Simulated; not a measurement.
# Single-point calculation, with input and output: C4Ge3

System: C4Ge3, multiplicity 5.
Method: UKS B2PLYP (frozen core)/def2-TZVP.

The geometry comes from this level: PBE0-D4/def2-SVP.

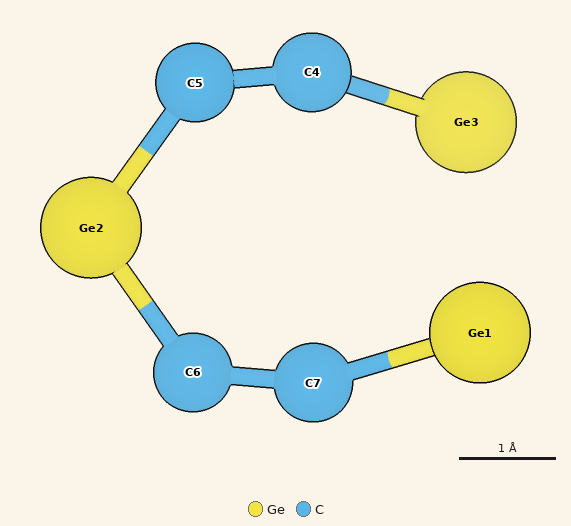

**Figure 1.** The structure (ball-and-stick view, seen on its broad side; atoms are numbered from 1 in the order of the input). Sticks mark near contacts.

**The input**
```yaml
crystal:
  periodic: [false, false, false]
  atoms:
    - {symbol: Ge, position_ang: [0.363330, -1.461346, -1.766131]}
    - {symbol: Ge, position_ang: [-0.563978, 0.129687, 2.030836]}
    - {symbol: Ge, position_ang: [0.641664, 1.228226, -1.857815]}
    - {symbol: C, position_ang: [1.054006, 1.243494, 0.000853]}
    - {symbol: C, position_ang: [0.812888, 1.096854, 1.232032]}
    - {symbol: C, position_ang: [-1.363202, -0.968938, 0.756942]}
    - {symbol: C, position_ang: [-0.944710, -1.267975, -0.396716]}
basis:
  gaussian: {orbitals: def2-TZVP, initial_orbitals: start.molden}
magnetization: {spin_polarized: true, initial_magnetization: 4}
hamiltonian: {xc: {name: B2PLYP}}
scf: {omitted_lower_state_checks: [starts]}
```

Hardware: 4 threads of Arm Neoverse V2, 23 GiB of memory available, shared host.

Launch command:
```bash
dft run in.yaml --threads 4 --pin off --events-out ev --progress --plain --max-ram 4787MiB
```

**Output**
```
Functional definition: B2PLYP
  name "B2PLYP"
  cite "Grimme, J. Chem. Phys. 124, 034108 (2006) doi:10.1063/1.2148954"
  cite "Becke, Phys. Rev. A 38, 3098 (1988) doi:10.1103/PhysRevA.38.3098"
  cite "Lee, Yang & Parr, Phys. Rev. B 37, 785 (1988) doi:10.1103/PhysRevB.37.785"
  parameter a = 0.53
  parameter c = 0.27
  exchange = (1 - a)*b88_x + a*exact_x
  correlation = (1 - c)*lyp_c + c*(mp2_os + mp2_ss)
these checks for a lower state are left out or cut short: starts
1763 factors; integrals over basis functions are off by at most 1.1e-3 eV
mean field evaluation 1: about -173650.8553 eV, gradient 1.1e1 eV
mean field evaluation 2: about -173651.0811 eV, gradient 3.9e-1 eV
mean field evaluation 4: about -173651.2722 eV, gradient 1.6e-2 eV
mean field evaluation 8: about -173651.2722 eV, gradient 2.9e-6 eV
mean field -173651.27223032 eV, -6381.5665494043 hartree, gradient 3.2e-6 eV, S^2 6.127652; 0 other end points of the search recorded, 0 dependent functions left out
31 core orbitals not correlated: weight in the atoms' cores, before any rotation towards them, 1.000 or more for the frozen orbitals, at most 0.000 for the correlated occupied ones
reference -173651.27239197 eV, -6381.5665553450 hartree; 31, 27 occupied and 206, 210 virtual orbitals, 1763 factors
second order -42.79041910 eV of doubles, -0.00000000 eV of singles
Total energy: -173662.82580513 eV, -6381.9911354474 hartree
Checks for a lower state left out: starts
```

**Results in brief**

- outcome: converged
- total energy: −173662.8258 eV
- mean-field energy: −173651.2724 eV
- ⟨S²⟩: 6.128
- SCF solution under orbital rotations: stable
- wall time: 29 s (CPU time 1.8 min)
- peak memory: 1.3 GiB
